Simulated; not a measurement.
# Structure of In₅AgSe₈

In₅AgSe₈ in the tetragonal space group P4̄2m; a = 5.798 Å and c = 11.763 Å. The picture shows the structure after relaxing cell and atoms with r²SCAN with rVV10 dispersion.

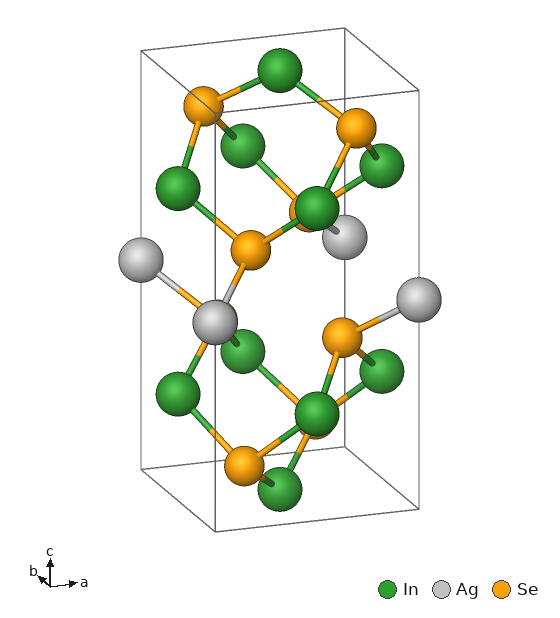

An atom on a face belongs half to this cell, one on an edge a quarter and one at a corner an eighth, since the neighbouring cells share it. That gives:

```
element       place  drawn  share of each  atoms
     In   on a face     10            1/2      5
     Ag  on an edge      4            1/4      1
     Se      inside      8              1      8
```

So the cell holds 5 In, 1 Ag and 8 Se, which is one formula unit of In₅AgSe₈.

Its volume is 395.44 Å³ and the atoms in it weigh 1313.73 u, so the density is 1313.73 × 1.6605 / 395.44 = 5.52 g/cm³.

Measured cost: 6.6 min on 8 threads of Arm Neoverse V1, shared host (cell relaxation, r2SCAN+rVV10, In5AgSe8, 14 atoms, k-mesh 6×6×4, cutoff 500 eV).
